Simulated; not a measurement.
**Run report: AlBO₃, single-point calculation**

The run: single-point calculation of AlBO₃ (R-3c, 10 atoms in the cell). Method and program: DFT PBE, scalar-relativistic, plane waves, PAW, no spin polarisation.

The structure derives from an entry of the Crystallography Open Database. Figures and captions count atoms from 1; the log counts them from 0 in places.

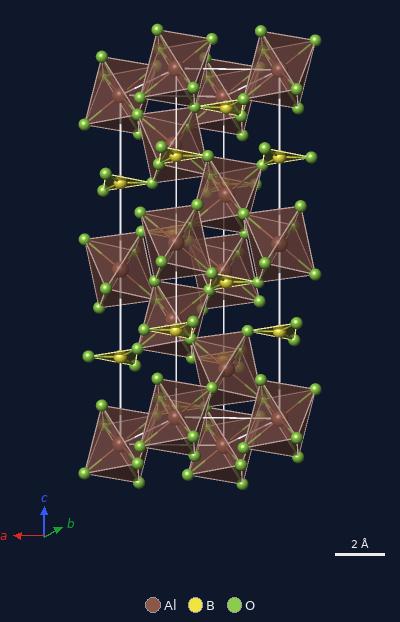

*The structure (polyhedral view of the cell 3 times as large as that of the calculation, set on its symmetry axes, seen at an oblique angle; polyhedra are completed across the faces of the cell).*

### Input
```yaml
crystal:
  lattice:
    - [2.1232670185, 1.2258687846, 5.0137411864]
    - [-2.1232670185, 1.2258687846, 5.0137411864]
    - [0.0, -2.4517375694, 5.0137411863]
  atoms:
    - { symbol: Al, position: [0.5, 0.5, 0.5] }
    - { symbol: Al, position: [0.0, 0.0, 0.0] }
    - { symbol: B, position: [0.75, 0.75, 0.75] }
    - { symbol: B, position: [0.25, 0.25, 0.25] }
    - { symbol: O, position: [0.4422870124, 0.0577129876, 0.75] }
    - { symbol: O, position: [0.75, 0.4422870124, 0.0577129876] }
    - { symbol: O, position: [0.0577129876, 0.75, 0.4422870124] }
    - { symbol: O, position: [0.5577129876, 0.9422870124, 0.25] }
    - { symbol: O, position: [0.25, 0.5577129876, 0.9422870124] }
    - { symbol: O, position: [0.9422870124, 0.25, 0.5577129876] }
basis:
  ecutwfc: 520.0
kpoints:
  mp_grid: { grid: [9, 9, 9] }
hamiltonian:
  xc: pbe
scf:
  occupations: { method: gaussian, width: 0.05 }
output:
  forces: true
  stress: true
  eigenvalues: true
```

Command:
```bash
dft run input.yaml --threads 2 --pin off --max-ram 4096MiB --backend cpu --events-out ev --progress --plain --runs-dir out
```

### Log
```
Engine: dft, aarch64-unknown-linux-gnu
Pseudopotentials: kind: paw
Pseudopotential: Al, paw, valence charge 3, recommended cutoff 420 eV (normal), Al.paw
Pseudopotential: B, paw, valence charge 3, recommended cutoff 420 eV (normal), B.paw
Pseudopotential: O, paw, valence charge 6, recommended cutoff 420 eV (normal), O.paw
Functional definition: PBE
  parameter kappa = 0.804
  parameter beta = 0.06672455060314922
  exchange = pbe_x(kappa = kappa, mu = beta*pi^2/3)
  correlation = pbe_c(beta = beta)
Crystal: 10 atoms, lattice volume = 78.300 Å³
Basis set: ecut = 520 eV, 2089 PW (Γ), exchange–correlation on 90×90×90 points (8 copies of the dense FFT grid, shifted against one another)
Bands: 34, of which v1, the nominal top of the filled ones, is band 24 counted from 1 (23 counted from 0)
Symmetry: 12 space group operations
Space group: R-3c (ITA 167), of the structure as read, at distance tolerance 4.3e-5 Å
k-points: 85 of 729
Non-local potential: Al, projectors of the file, l = 0: 2, l = 1: 2, l = 2: 1
Non-local potential: B, projectors of the file, l = 0: 2, l = 1: 2, l = 2: 1
Non-local potential: O, projectors of the file, l = 0: 2, l = 1: 2, l = 2: 1
PAW form: soft (Blöchl's): semilocal exchange-correlation on the pseudo side does not see the compensation charge
PAW one-centre angular grid: Al, 110 points (default); XC on 64 Gauss nodes
PAW one-centre angular grid: B, 110 points (default); XC on 64 Gauss nodes
PAW one-centre angular grid: O, 110 points (default); XC on 64 Gauss nodes
Initial density: superposition of atomic densities (neutral atoms: chi_scale 0, normalization atom), corrected by the library's trained network
Initial wavefunctions: pseudopotential atomic-orbital guess
Functional: x = pbe(κ = 0.804, μ = 0.2195149727645171), c = pbe(β = 0.06672455060314922)
SCF iter   1: F=—  HF=-4801.716967 eV  |F-HF|=—  |Δ(HF+E_count)|=         —  Δρ=2.61e-3  dr2=2.32e-3  ethr=1.77e-3  ⟨swp⟩=7.3  Hψ=15044  notcnv=0  defer=67
preconditioner: auto → Resta (q_TF=auto, 2.515 Å⁻¹)  ε∞=3.5  [insulator: Δε(μ)=5.890 eV  Ē_g=18.211 eV  σ=0.050 eV  W_gap=1.00  n_scr=22 (ndim 8)  ℏωp=29.1 eV  f_vac=0.000  D(μ)=0.00/eV (n_scr^D=0)  ε∞_Penn≈3.5]
SCF iter   2: F=—  HF=-4801.719542 eV  |F-HF|=—  |Δ(HF+E_count)|=   2.57e-3  Δρ=1.17e-3  dr2=3.17e-4  ethr=4.84e-6  ⟨swp⟩=2.0  Hψ=5641  notcnv=0  defer=203
SCF iter   3: F=—  HF=-4801.720210 eV  |F-HF|=—  |Δ(HF+E_count)|=   6.68e-4  Δρ=3.92e-4  dr2=3.88e-5  ethr=6.61e-7  ⟨swp⟩=2.9  Hψ=5197  notcnv=0  defer=70
automatic band count: iteration 3 solves 32 bands in place of 34: the levels show a gap, and the empty bands left out lie too high to hold charge; the band table lists the bands solved (type scf.n_extra_bands for more)
SCF iter   4: F=—  HF=-4801.720335 eV  |F-HF|=—  |Δ(HF+E_count)|=   1.25e-4  Δρ=6.82e-5  dr2=1.74e-6  ethr=8.07e-8  ⟨swp⟩=2.0  Hψ=4282  notcnv=0  defer=70
iter 5 did not close the SCF: its close was put off for the readings that it lacked (scf_convergence_deferred on its scf_iter line)
SCF iter   5: F=-4801.720337 eV  HF=-4801.720337 eV  |F-HF|=3.98e-8  |Δ(HF+E_count)|=   2.22e-6  Δρ=1.07e-5  dr2=6.87e-8  ethr=3.63e-9  ⟨swp⟩=2.0  Hψ=4305  notcnv=0  defer=70
SCF iter   6: F=-4801.720337 eV  HF=-4801.720337 eV  |F-HF|=2.79e-9  |Δ(HF+E_count)|=   4.77e-8  Δρ=2.64e-6  dr2=3.08e-9  ethr=1.43e-10  ⟨swp⟩=8.1  Hψ=12000  notcnv=0
SCF 1 converged in 6 iterations: F = -4801.720337 eV  dr2 = 3.08e-9
  greatest PAW one-centre occupation: 0.867 electrons in one spin orbital (limit 2), on the O atom at site 9 (counted from 0), in its partial waves of l = 0
SCF converged after 6 iterations
Free energy (F): -4801.720337 eV
Harris-Foulkes:  -4801.720337 eV  (|F-HF|=2.79e-9)
Internal energy: -4801.720337 eV  (E = F + TS)
E sigma→0 (E₀):  -4801.720337 eV
Fermi energy:    10.473638 eV
--- Per-component energies (eV) ---
  E_band       = 0.735222
  E_kinetic    = 1239.141582
  E_local      = -2173.676577  (includes V_loc(G=0)·N_el)
  E_nonlocal   = 335.388369
  E_hartree    = 773.083360
  E_xc         = -594.433005
  E_vxc        = -709.959209  (∫ρ·V_xc dr)
  E_paw        = -2048.432407  (= ΣΔE_a)
  E_vpaw       = -236.329798  (= ΣTr[D̂ρ^β])
  E_aug_tail   = 0.004675  (compensation charges beyond the density's cutoff)
  E_ewald      = -2332.796335
  E_smearing   = -0.000000  (= −TS)
  E_closure    = 0.000000  (closes the sum)
  Σ components = -4801.720337   (vs F -4801.720337, Δ=0.00e0)
--- Forces (eV/Å), atoms counted from 1 ---
  atom   1  Al    -0.00000000     0.00000000    -0.00000000
  atom   2  Al     0.00000000     0.00000000     0.00000000
  atom   3  B      0.00000000     0.00000000     0.00000000
  atom   4  B     -0.00000000     0.00000000     0.00000000
  atom   5  O     -3.42351893    -0.00000000    -0.00000000
  atom   6  O      1.71175946    -2.96485436    -0.00000000
  atom   7  O      1.71175946     2.96485436     0.00000000
  atom   8  O      3.42351893    -0.00000000     0.00000000
  atom   9  O     -1.71175946     2.96485436     0.00000000
  atom  10  O     -1.71175946    -2.96485436    -0.00000000
  max |Σ_I F_I| component: 4.44e-16 eV/Å
--- Stress (GPa, compression-positive) ---
       51.421995       0.000000      -0.000000
        0.000000      51.421995       0.000000
        0.000000       0.000000     -18.374407
  P = ⅓ Tr σ = 28.1565 GPa (281.565 kbar)
--- Band table (eV; the first three rows and the last of 85) ---
  k-point 0: bands = ["-13.3717", "-12.2480", "-10.2714", "-10.2714", "-10.1594", "-10.1594", "-0.5898", "0.3938", "0.5570", "0.9120", "0.9120", "1.6144", "1.6144", "3.3725", "3.8935", "5.0600", "5.0600", "5.2028", "5.2028", "5.6662", "6.9130", "6.9130", "7.5286", "7.5286", "13.4184", "14.2210", "16.2097", "17.9982", "17.9982", "19.9046", "20.1319", "20.1885"]
  k-point 1: bands = ["-13.3000", "-12.2077", "-10.3596", "-10.3029", "-10.2106", "-10.1933", "-0.4933", "0.4149", "0.4284", "0.8131", "1.2221", "1.4768", "1.7974", "3.5240", "4.2048", "4.7333", "4.9149", "5.2197", "5.2915", "5.8349", "6.6776", "6.8591", "7.2799", "7.4751", "13.6325", "14.2962", "15.9093", "17.7226", "18.4067", "19.7484", "20.0689", "20.4921"]
  k-point 2: bands = ["-13.0917", "-12.0997", "-10.6016", "-10.3990", "-10.3405", "-10.2778", "-0.2098", "0.3285", "0.3434", "0.8780", "1.2838", "1.8004", "2.2300", "3.5106", "4.3688", "4.6406", "4.9221", "5.0815", "5.3449", "6.1099", "6.1198", "6.6881", "6.7997", "7.3424", "14.1669", "14.5027", "15.4251", "17.3518", "18.7411", "19.2975", "19.8580", "20.6951"]
  k-point 84: bands = ["-12.8277", "-12.7646", "-10.3675", "-10.3102", "-10.2163", "-10.1849", "0.1028", "0.1194", "1.1889", "1.1974", "1.4094", "1.5280", "1.8889", "2.0234", "4.6416", "4.7236", "4.7556", "4.8606", "5.1409", "5.2043", "6.9319", "6.9920", "7.0681", "7.1759", "14.2590", "14.3443", "16.7525", "17.0244", "18.9783", "19.1684", "19.3887", "19.9012"]
```

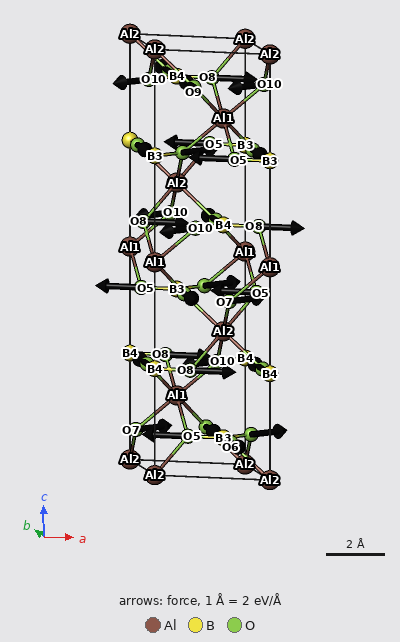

*Forces on the atoms as black arrows (ball-and-stick view of the cell 3 times as large as that of the calculation, set on its symmetry axes, seen slightly off an axis; atoms are numbered from 1 in the order of the input).*

The largest act on all 6 O atoms (3.42 eV/Å). The geometry is not a stationary point of this energy.

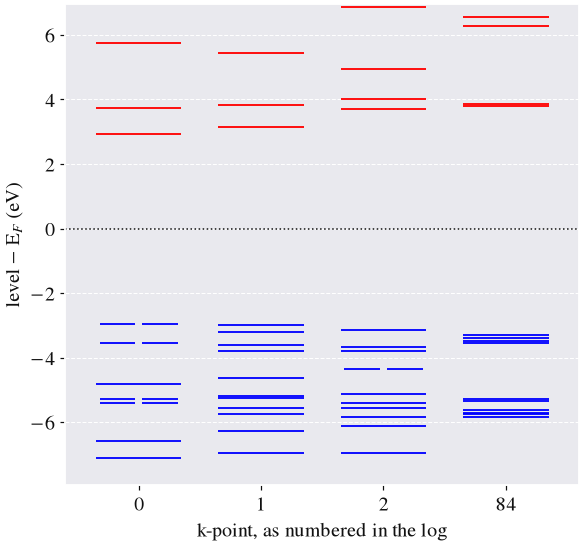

*Kohn–Sham levels near the Fermi level (dotted) at the few k-points that the log prints; levels within 0.02 eV of each other stand side by side.*

Among these points the highest filled and lowest empty levels are 5.89 eV apart, which is the gap on the mesh.

### Key numbers

| quantity | value |
| --- | --- |
| outcome | converged |
| space group (tolerance 0.01 Å) | R-3c (167) |
| electrons treated | 48 |
| free energy | −4801.7203 eV |
| Fermi energy | 10.474 eV |
| gap on the k-point mesh | 5.89 eV |
| pressure | 28.16 GPa |
| largest force (length of the vector) | 3.424 eV/Å |
| hardware | 2 threads of Arm Neoverse V2, 24 GiB of memory available, shared host |
| wall time | 7 s (CPU time 14 s) |
| peak memory | 0.54 GiB |
